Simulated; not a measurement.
# Monolayer Nb₂SiTe₄: bands and energy distribution curves

A single sheet of Nb₂SiTe₄, cut from the crystal (space group P1̄), with relaxed atoms (a = 3.538 Å and b = 6.955 Å in the plane). On the left, the states along lines of the zone; on the right, cuts at fixed wave vector, each scaled to its own maximum. Calculated with the r²SCAN functional (a plane-wave cutoff of 500 eV and 8 × 4 × 1 k-points). Zero is the Fermi level.

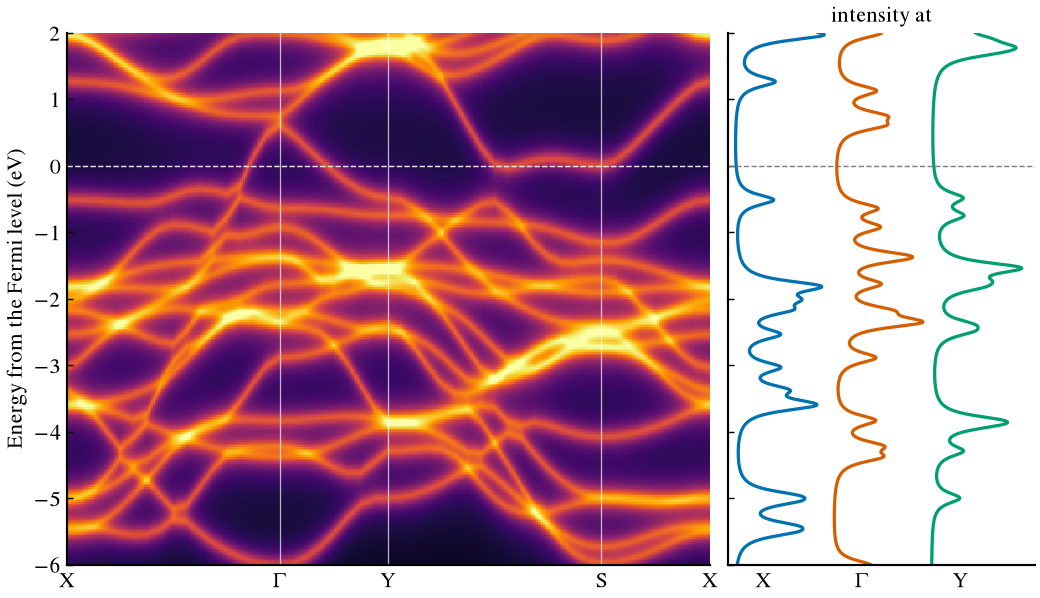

Bands cross the Fermi level on this path, so the sheet is a metal in this calculation. Read downwards, the filled peaks at Γ begin at −0.65, −0.92, −1.38 and −1.78 eV.

For this picture levels are drawn 200 meV wide (full width at half height), and joined by number between the computed points, so a crossing can look like a narrow gap; bright means much weight. No photoemission matrix elements are included. Photoemission itself sees only the part below zero. Whether Nb₂SiTe₄ takes this crystal structure at room conditions isn't tested here. The run has no spin–orbit coupling, which matters for Te.

Run time: 62 s on 4 threads of Arm Neoverse V1, shared host (SCF, states at listed k-points, fields at the nuclei and DOS, r2SCAN, Nb2SiTe4, 7 atoms, k-mesh 8×4×1, cutoff 500 eV).
